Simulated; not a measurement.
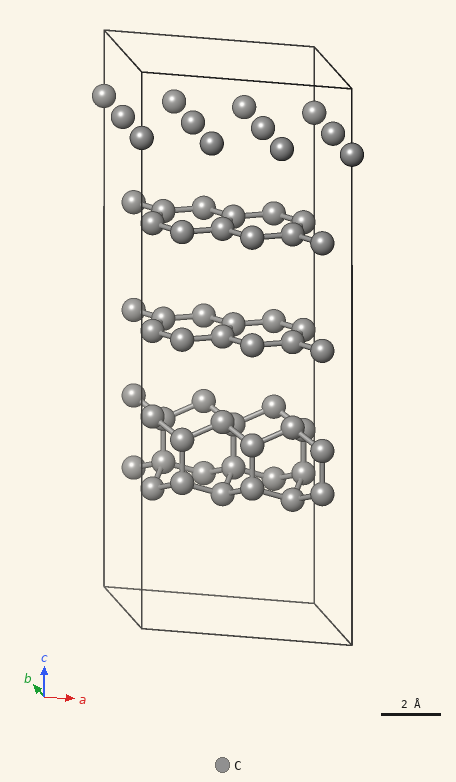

*The structure (ball-and-stick view of the 3 × 2 repeat of the cell, with the vacuum cut short, seen slightly off an axis). An atom can appear more than once, as a periodic image.*

Single-point calculation of C (part 1 of 3)

C (slab, 9 atoms in the cell), computed with DFT, PBEsol, plane waves, PAW, spin-polarised.

The structure derives from an entry of the Crystallography Open Database.

## Input file
```yaml
crystal:
  lattice:
    - [2.4988149646, 0.0, 0.0]
    - [-1.2494074823, 2.1640372387, 0.0]
    - [0.0, 0.0, 25.7638682892]
  atoms:
    - { symbol: C, position: [0.3333333333, 0.6666666667, 0.3299194013] }
    - { symbol: C, position: [0.6666666667, 0.3333333333, 0.3502041955] }
    - { symbol: C, position: [0.6666666667, 0.3333333333, 0.4106688375] }
    - { symbol: C, position: [0.3333333333, 0.6666666667, 0.4309536318] }
    - { symbol: C, position: [0.3333333333, 0.6666666667, 0.5509013937] }
    - { symbol: C, position: [0.6666666667, 0.3333333333, 0.5510371847] }
    - { symbol: C, position: [0.6666666667, 0.3333333333, 0.7018951224] }
    - { symbol: C, position: [0.3333333333, 0.6666666667, 0.701938901] }
    - { symbol: C, position: [0.0, 0.0, 0.8385007255], spin: 2.0 }
basis:
  ecutwfc: 420
kpoints:
  mp_grid: { grid: [12, 12, 1] }
hamiltonian:
  xc: pbesol
scf:
  occupations: { method: gaussian, width: 0.05 }
  algorithm: density_mixing
  convergence: { dr2_threshold: 1.0e-11 }
  mixing: { preconditioner: ldos }
output:
  forces: true
  eigenvalues: true
magnetization:
  spin_polarized: true
efield:
  axis: 3
  dipole_correction: true
  ramp_width: 0.04
```

Run as:
```bash
dft run input.yaml --threads 2 --pin off --max-ram 5120MiB --backend cpu --events-out ev --progress --plain --runs-dir out
```

## Output
```
Engine: dft, x86_64-unknown-linux-gnu
Pseudopotentials: kind: paw
Pseudopotential: C, paw, valence charge 4, recommended cutoff 420 eV (normal), C.paw
Functional definition: PBEsol
  exchange = pbesol_x
  correlation = pbesol_c
Crystal: 9 atoms, lattice volume = 139.319 Å³
Basis set: ecut = 420 eV, 2697 PW (Γ), exchange–correlation on 36×36×360 points (8 copies of the dense FFT grid, shifted against one another)
Bands: 28, of which v1, the nominal top of the filled ones, is band 18 counted from 1 (17 counted from 0)
Symmetry: 6 space group operations
k-points: 19 of 144 (time reversal used)
Non-local potential: C, projectors of the file, l = 0: 2, l = 1: 2, l = 2: 1
PAW form: soft (Blöchl's): semilocal exchange-correlation on the pseudo side does not see the compensation charge
PAW frozen core: C, regenerated for the run's functional, and the local potential with it (the file was generated under x = pbe(κ = 0.804, μ = 0.2195149727645171), c = pbe(β = 0.06672455060314922))
PAW one-centre angular grid: C, 110 points (default); XC on 64 Gauss nodes
Initial density: superposition of atomic densities (neutral atoms: chi_scale 0, normalization atom)
Starting moments: Σ|m| = 2 μB on 1 of 9 sites
Initial wavefunctions: pseudopotential atomic-orbital guess
Functional: x = pbesol(κ = 0.804, μ = 0.12345679012345678), c = pbesol(β = 0.046)
spin=Collinear: LDOS preconditioning applied to the charge; magnetization (m = ρ↑ − ρ↓) channel mixes plain (no charge-response kernel on spin).
```

The run behind this (9 atoms in its input) needed 93 s of wall time on 2 threads of AMD EPYC (Zen 3), with a peak memory of 0.42 GiB. The host was shared, so the time is rough. The program was a development build.
